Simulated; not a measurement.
**BCl2(OMe) (CH3BCl2O): a few steps of dynamics**

Aim: follow BCl2(OMe) (CH3BCl2O) for 15 steps at constant energy (1500 K) and see how far bonds stretch and how energy moves between motion and potential.

Program: an electronic-structure code, Gaussian basis. Level of theory: r2SCAN/6-31G* with D3(BJ) with three-body dispersion. These are calculated values, not measurements.

### 1 The relaxed structure

The geometry comes from an earlier relaxation with B3LYP-D4/def2-SVP; it is a stationary point, not always the lowest conformer.

8 atoms, charge 0, spin multiplicity 1.

Atoms are counted from 1 here; the program's logs count them from 0.

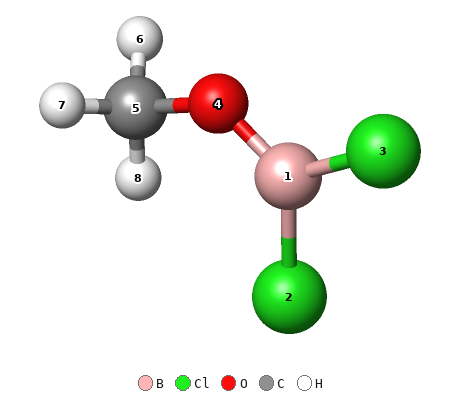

The geometry (boron pink, chlorine green, oxygen red, carbon grey, hydrogen white); atoms are numbered from 1 in the order of the file.

Geometry (Å):

```xyz
8
CH3BCl2O
B     0.3201    1.0622    0.6958
Cl    2.0540    0.6776    0.6233
Cl   -0.2007    2.5118    1.5566
O    -0.6101    0.2991    0.1241
C    -0.4158   -0.9013   -0.6060
H    -0.9159   -0.7997   -1.5805
H    -0.8832   -1.7311   -0.0542
H     0.6516   -1.1186   -0.7590
```

### 2 The run

Input file in.yaml:

```yaml
crystal:
  periodic: [false, false, false]
  atoms:
    - {symbol: B, position_ang: [0.320090, 1.062156, 0.695764]}
    - {symbol: Cl, position_ang: [2.053981, 0.677631, 0.623315]}
    - {symbol: Cl, position_ang: [-0.200661, 2.511763, 1.556575]}
    - {symbol: O, position_ang: [-0.610120, 0.299092, 0.124093]}
    - {symbol: C, position_ang: [-0.415781, -0.901259, -0.606007]}
    - {symbol: H, position_ang: [-0.915941, -0.799728, -1.580515]}
    - {symbol: H, position_ang: [-0.883152, -1.731090, -0.054224]}
    - {symbol: H, position_ang: [0.651575, -1.118566, -0.759011]}
basis:
  gaussian: {orbitals: "6-31G*"}
hamiltonian: {xc: {name: r2SCAN}, dispersion: d3bjatm}
md: {timestep: 0.5 fs, n_steps: 15, ensemble: nve, temperature: 1500, initial_velocities: maxwell_boltzmann, seed: 513}
scf: {omitted_lower_state_checks: [starts]}
```

Started as:

```sh
dft run in.yaml --threads 4 --pin off --events-out ev --progress --plain --max-ram 3916MiB
```

Output:

```text
Functional definition: r2SCAN
  name "r2SCAN"
  cite "Furness, Kaplan, Ning, Perdew & Sun, J. Phys. Chem. Lett. 11, 8208 (2020) doi:10.1021/acs.jpclett.0c02405"
  cite "Furness, Kaplan, Ning, Perdew & Sun, J. Phys. Chem. Lett. 11, 9248 (2020) doi:10.1021/acs.jpclett.0c03077"
  parent r2scan
  parameter k0 = 0.174
  parameter k1 = 0.065
  parameter a1 = 4.9479
  exchange = r2scan_x(k0 = k0, k1 = k1, a1 = a1)
  correlation = r2scan_c
these checks for a lower state are left out or cut short: starts
1029 factors; their error is unknown
mean field evaluation 1: about -28849.8637 eV, gradient 4.2e1 eV
mean field evaluation 2: about -28840.1248 eV, gradient 8.2e1 eV
mean field evaluation 4: about -28853.3206 eV, gradient 3.1e0 eV
mean field evaluation 8: about -28853.3404 eV, gradient 6.5e-2 eV
mean field evaluation 16: about -28853.2813 eV, gradient 1.2e-4 eV
mean field -28853.28129328 eV, -1060.3385300715 hartree, gradient 2.4e-5 eV, S^2 0.000000; 0 other end points of the search recorded, 0 dependent functions left out
the calculation of the forces begins
reference -28853.28130043 eV, -1060.3385303342 hartree; 28, 28 occupied and 61, 61 virtual orbitals, 1029 factors
md step     0: t =     0.00 fs  T =  1500.0 K  F+E_penalty+E_count = -28853.33106156 eV  E_kin = 1.163340 eV  conserved = -28852.16772157 eV  (27 SCF iters)
these checks for a lower state are left out or cut short: starts, cluster_reference, orbital_swaps, neighbouring_geometries, increment
1029 factors; their error is unknown
mean field -28853.26028078 eV, -1060.3377578765 hartree, gradient 2.6e-5 eV, S^2 0.000000; 0 other end points of the search recorded, 0 dependent functions left out
the calculation of the forces begins
reference -28853.26028791 eV, -1060.3377581383 hartree; 28, 28 occupied and 61, 61 virtual orbitals, 1029 factors
md step     1: t =     0.50 fs  T =  1473.4 K  F+E_penalty+E_count = -28853.31008058 eV  E_kin = 1.142687 eV  conserved = -28852.16739311 eV  (29 SCF iters)
these checks for a lower state are left out or cut short: starts, cluster_reference, orbital_swaps, neighbouring_geometries, increment
1029 factors; their error is unknown
mean field evaluation 32: about -28853.1967 eV, gradient 2.5e-5 eV
mean field -28853.19665625 eV, -1060.3354197179 hartree, gradient 2.5e-5 eV, S^2 0.000000; 0 other end points of the search recorded, 0 dependent functions left out
the calculation of the forces begins
reference -28853.19666335 eV, -1060.3354199790 hartree; 28, 28 occupied and 61, 61 virtual orbitals, 1029 factors
md step     2: t =     1.00 fs  T =  1392.7 K  F+E_penalty+E_count = -28853.24648639 eV  E_kin = 1.080116 eV  conserved = -28852.16637074 eV  (30 SCF iters)
these checks for a lower state are left out or cut short: starts, cluster_reference, orbital_swaps, neighbouring_geometries, increment
1029 factors; their error is unknown
mean field -28853.10539946 eV, -1060.3320660929 hartree, gradient 2.5e-5 eV, S^2 0.000000; 0 other end points of the search recorded, 0 dependent functions left out
the calculation of the forces begins
reference -28853.10540655 eV, -1060.3320663536 hartree; 28, 28 occupied and 61, 61 virtual orbitals, 1029 factors
md step     3: t =     1.50 fs  T =  1276.8 K  F+E_penalty+E_count = -28853.15525576 eV  E_kin = 0.990264 eV  conserved = -28852.16499128 eV  (29 SCF iters)
these checks for a lower state are left out or cut short: starts, cluster_reference, orbital_swaps, neighbouring_geometries, increment
1029 factors; their error is unknown
mean field -28853.00678288 eV, -1060.3284420004 hartree, gradient 2.4e-5 eV, S^2 0.000000; 0 other end points of the search recorded, 0 dependent functions left out
the calculation of the forces begins
reference -28853.00678997 eV, -1060.3284422611 hartree; 28, 28 occupied and 61, 61 virtual orbitals, 1029 factors
md step     4: t =     2.00 fs  T =  1151.2 K  F+E_penalty+E_count = -28853.05665886 eV  E_kin = 0.892809 eV  conserved = -28852.16385018 eV  (30 SCF iters)
these checks for a lower state are left out or cut short: starts, cluster_reference, orbital_swaps, neighbouring_geometries, increment
1029 factors; their error is unknown
mean field -28852.91774830 eV, -1060.3251700398 hartree, gradient 2.4e-5 eV, S^2 0.000000; 0 other end points of the search recorded, 0 dependent functions left out
the calculation of the forces begins
reference -28852.91775539 eV, -1060.3251703006 hartree; 28, 28 occupied and 61, 61 virtual orbitals, 1029 factors
md step     5: t =     2.50 fs  T =  1037.0 K  F+E_penalty+E_count = -28852.96763631 eV  E_kin = 0.804219 eV  conserved = -28852.16341737 eV  (30 SCF iters)
these checks for a lower state are left out or cut short: starts, cluster_reference, orbital_swaps, neighbouring_geometries, increment
1029 factors; their error is unknown
mean field -28852.84507013 eV, -1060.3224991664 hartree, gradient 2.4e-5 eV, S^2 0.000000; 0 other end points of the search recorded, 0 dependent functions left out
the calculation of the forces begins
reference -28852.84507723 eV, -1060.3224994275 hartree; 28, 28 occupied and 61, 61 virtual orbitals, 1029 factors
md step     6: t =     3.00 fs  T =   942.9 K  F+E_penalty+E_count = -28852.89496266 eV  E_kin = 0.731259 eV  conserved = -28852.16370393 eV  (30 SCF iters)
these checks for a lower state are left out or cut short: starts, cluster_reference, orbital_swaps, neighbouring_geometries, increment
1029 factors; their error is unknown
mean field evaluation 64: about -28852.7850 eV, gradient 7.9e-5 eV
mean field -28852.78498888 eV, -1060.3202912214 hartree, gradient 2.4e-5 eV, S^2 0.000000; 0 other end points of the search recorded, 0 dependent functions left out
the calculation of the forces begins
reference -28852.78499600 eV, -1060.3202914829 hartree; 28, 28 occupied and 61, 61 virtual orbitals, 1029 factors
md step     7: t =     3.50 fs  T =   864.6 K  F+E_penalty+E_count = -28852.83487974 eV  E_kin = 0.670568 eV  conserved = -28852.16431155 eV  (29 SCF iters)
these checks for a lower state are left out or cut short: starts, cluster_reference, orbital_swaps, neighbouring_geometries, increment
1029 factors; their error is unknown
mean field -28852.72875745 eV, -1060.3182247544 hartree, gradient 2.4e-5 eV, S^2 0.000000; 0 other end points of the search recorded, 0 dependent functions left out
the calculation of the forces begins
reference -28852.72876458 eV, -1060.3182250165 hartree; 28, 28 occupied and 61, 61 virtual orbitals, 1029 factors
md step     8: t =     4.00 fs  T =   791.5 K  F+E_penalty+E_count = -28852.77864267 eV  E_kin = 0.613860 eV  conserved = -28852.16478224 eV  (30 SCF iters)
these checks for a lower state are left out or cut short: starts, cluster_reference, orbital_swaps, neighbouring_geometries, increment
1029 factors; their error is unknown
mean field -28852.66933923 eV, -1060.3160411749 hartree, gradient 2.4e-5 eV, S^2 0.000000; 0 other end points of the search recorded, 0 dependent functions left out
the calculation of the forces begins
reference -28852.66934638 eV, -1060.3160414376 hartree; 28, 28 occupied and 61, 61 virtual orbitals, 1029 factors
md step     9: t =     4.50 fs  T =   714.8 K  F+E_penalty+E_count = -28852.71921755 eV  E_kin = 0.554345 eV  conserved = -28852.16487301 eV  (30 SCF iters)
these checks for a lower state are left out or cut short: starts, cluster_reference, orbital_swaps, neighbouring_geometries, increment
1029 factors; their error is unknown
mean field -28852.60521220 eV, -1060.3136845500 hartree, gradient 2.4e-5 eV, S^2 0.000000; 0 other end points of the search recorded, 0 dependent functions left out
the calculation of the forces begins
reference -28852.60521936 eV, -1060.3136848134 hartree; 28, 28 occupied and 61, 61 virtual orbitals, 1029 factors
md step    10: t =     5.00 fs  T =   632.4 K  F+E_penalty+E_count = -28852.65508515 eV  E_kin = 0.490493 eV  conserved = -28852.16459261 eV  (29 SCF iters)
these checks for a lower state are left out or cut short: starts, cluster_reference, orbital_swaps, neighbouring_geometries, increment
1029 factors; their error is unknown
mean field -28852.54050208 eV, -1060.3113064970 hartree, gradient 2.4e-5 eV, S^2 0.000000; 0 other end points of the search recorded, 0 dependent functions left out
the calculation of the forces begins
reference -28852.54050926 eV, -1060.3113067610 hartree; 28, 28 occupied and 61, 61 virtual orbitals, 1029 factors
md step    11: t =     5.50 fs  T =   549.6 K  F+E_penalty+E_count = -28852.59037357 eV  E_kin = 0.426284 eV  conserved = -28852.16408944 eV  (30 SCF iters)
these checks for a lower state are left out or cut short: starts, cluster_reference, orbital_swaps, neighbouring_geometries, increment
1029 factors; their error is unknown
mean field evaluation 96: about -28852.5358 eV, gradient 1.1e0 eV
mean field -28852.48289620 eV, -1060.3091895198 hartree, gradient 2.4e-5 eV, S^2 0.000000; 0 other end points of the search recorded, 0 dependent functions left out
the calculation of the forces begins
reference -28852.48290339 eV, -1060.3091897844 hartree; 28, 28 occupied and 61, 61 virtual orbitals, 1029 factors
md step    12: t =     6.00 fs  T =   476.1 K  F+E_penalty+E_count = -28852.53277178 eV  E_kin = 0.369235 eV  conserved = -28852.16353702 eV  (30 SCF iters)
these checks for a lower state are left out or cut short: starts, cluster_reference, orbital_swaps, neighbouring_geometries, increment
1029 factors; their error is unknown
mean field -28852.44101599 eV, -1060.3076504506 hartree, gradient 2.5e-5 eV, S^2 0.000000; 0 other end points of the search recorded, 0 dependent functions left out
the calculation of the forces begins
reference -28852.44102320 eV, -1060.3076507156 hartree; 28, 28 occupied and 61, 61 virtual orbitals, 1029 factors
md step    13: t =     6.50 fs  T =   422.7 K  F+E_penalty+E_count = -28852.49090192 eV  E_kin = 0.327830 eV  conserved = -28852.16307215 eV  (31 SCF iters)
these checks for a lower state are left out or cut short: starts, cluster_reference, orbital_swaps, neighbouring_geometries, increment
1029 factors; their error is unknown
mean field -28852.42223845 eV, -1060.3069603889 hartree, gradient 2.5e-5 eV, S^2 0.000000; 0 other end points of the search recorded, 0 dependent functions left out
the calculation of the forces begins
reference -28852.42224567 eV, -1060.3069606543 hartree; 28, 28 occupied and 61, 61 virtual orbitals, 1029 factors
md step    14: t =     7.00 fs  T =   398.9 K  F+E_penalty+E_count = -28852.47214078 eV  E_kin = 0.309359 eV  conserved = -28852.16278129 eV  (31 SCF iters)
these checks for a lower state are left out or cut short: starts, cluster_reference, orbital_swaps, neighbouring_geometries, increment
1029 factors; their error is unknown
mean field -28852.43124949 eV, -1060.3072915384 hartree, gradient 2.5e-5 eV, S^2 0.000000; 0 other end points of the search recorded, 0 dependent functions left out
the calculation of the forces begins
reference -28852.43125672 eV, -1060.3072918040 hartree; 28, 28 occupied and 61, 61 virtual orbitals, 1029 factors
these checks for a lower state are left out or cut short: starts
1029 factors; their error is unknown
mean field -28852.43124949 eV, -1060.3072915384 hartree, gradient 2.6e-5 eV, S^2 0.000000; 0 other end points of the search recorded, 0 dependent functions left out
the calculation of the forces begins
reference -28852.43125672 eV, -1060.3072918040 hartree; 28, 28 occupied and 61, 61 virtual orbitals, 1029 factors
md step    15: t =     7.50 fs  T =   410.6 K  F+E_penalty+E_count = -28852.48117364 eV  E_kin = 0.318463 eV  conserved = -28852.16271041 eV  (13 SCF iters)
Total energy: -28852.48118086 eV, -1060.3091264826 hartree
Atom 0 at     0.389240     1.011861     0.660971 Å, force    -1.651278     2.097853     1.318878 eV/Å
Atom 1 at     2.054199     0.679149     0.618561 Å, force     1.361712    -0.305708    -0.149461 eV/Å
Atom 2 at    -0.213836     2.507735     1.546782 Å, force     0.586442    -0.795702    -0.476707 eV/Å
Atom 3 at    -0.615170     0.297076     0.183413 Å, force    -1.837771     0.046077    -0.875111 eV/Å
Atom 4 at    -0.462931    -0.838538    -0.605674 Å, force     4.014633    -3.070310    -1.463416 eV/Å
Atom 5 at    -0.537859    -0.868431    -1.783544 Å, force    -0.544042     1.219837     2.244459 eV/Å
Atom 6 at    -0.902754    -1.792152    -0.238451 Å, force    -0.763782     1.102861     0.246262 eV/Å
Atom 7 at     0.649174    -1.076489    -0.432537 Å, force    -1.165915    -0.294907    -0.844903 eV/Å
Dipole moment:     0.059713    -0.543829    -0.351676 e Å
Checks for a lower state left out: starts
```

Wall time 31 s (4 threads of Arm Neoverse V1, shared host).

### 3 Frames and traces

Step by step, with energies from the first frame:

```csv
time (fs),T (K),potential (meV),conserved (meV),C5–H6 (Å)
0.0,1500,0.0,0.00,1.100
0.5,1473,21.0,0.33,1.078
1.0,1393,84.6,1.35,1.059
1.5,1277,175.8,2.73,1.045
2.0,1151,274.4,3.87,1.039
2.5,1037,363.4,4.30,1.040
3.0,943,436.1,4.02,1.049
3.5,865,496.2,3.41,1.063
4.0,792,552.4,2.94,1.081
4.5,715,611.8,2.85,1.102
5.0,632,676.0,3.13,1.123
5.5,550,740.7,3.63,1.142
6.0,476,798.3,4.18,1.159
6.5,423,840.2,4.65,1.171
7.0,399,858.9,4.94,1.178
7.5,411,849.9,5.01,1.181
```

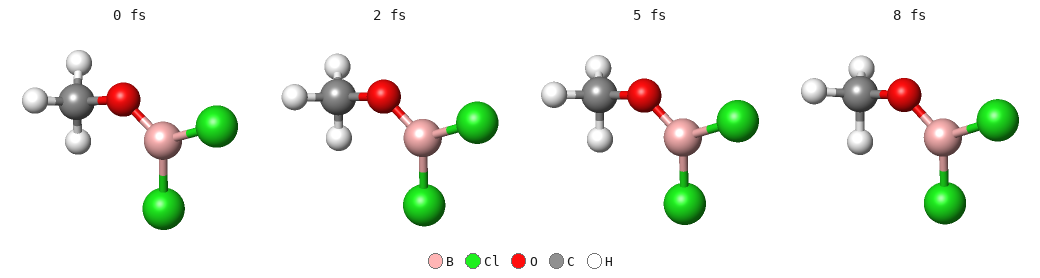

Four frames; sticks are those of the first frame.

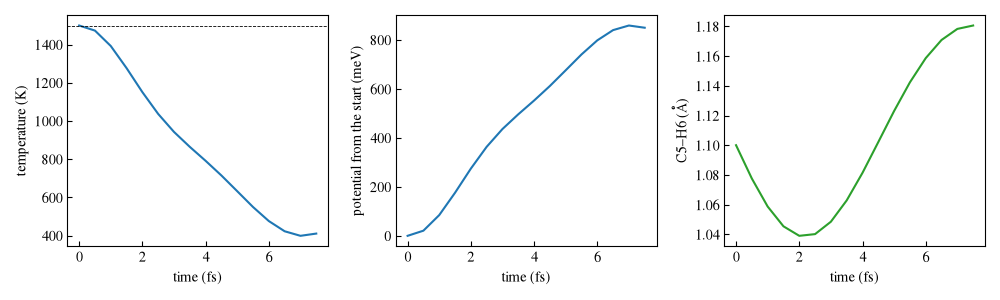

Temperature (the set value dashed), potential energy and the bond that swings most.

Positions (Å) and forces (eV/Å) at 7.5 fs:

```xyz
8

B     0.389    1.012    0.661   -1.651    2.098    1.319
Cl    2.054    0.679    0.619    1.362   -0.306   -0.149
Cl   -0.214    2.508    1.547    0.586   -0.796   -0.477
O    -0.615    0.297    0.183   -1.838    0.046   -0.875
C    -0.463   -0.839   -0.606    4.015   -3.070   -1.463
H    -0.538   -0.868   -1.784   -0.544    1.220    2.244
H    -0.903   -1.792   -0.238   -0.764    1.103    0.246
H     0.649   -1.076   -0.433   -1.166   -0.295   -0.845
```

### 4 Outcome

```
                              quantity                          value
                                length             15 steps of 0.5 fs
     temperature, first and last frame                    1500, 411 K
              temperature, second half  mean 550 K, from 399 to 792 K
                swing of the potential                        859 meV
largest change of the conserved energy                       5.01 meV
                        range of C5–H6               1.039 to 1.181 Å
```

**Reading.** The temperature starts at 1500 K and ranges from 399 to 1500 K; in so small a system it swings widely. The conserved energy moves by 5.01 meV, 0.6 % of the potential's swing, so the step is short enough for this stretch. C5–H6 swings most, by 0.14 Å; no bond breaks. A run of 8 fs gives no averages.
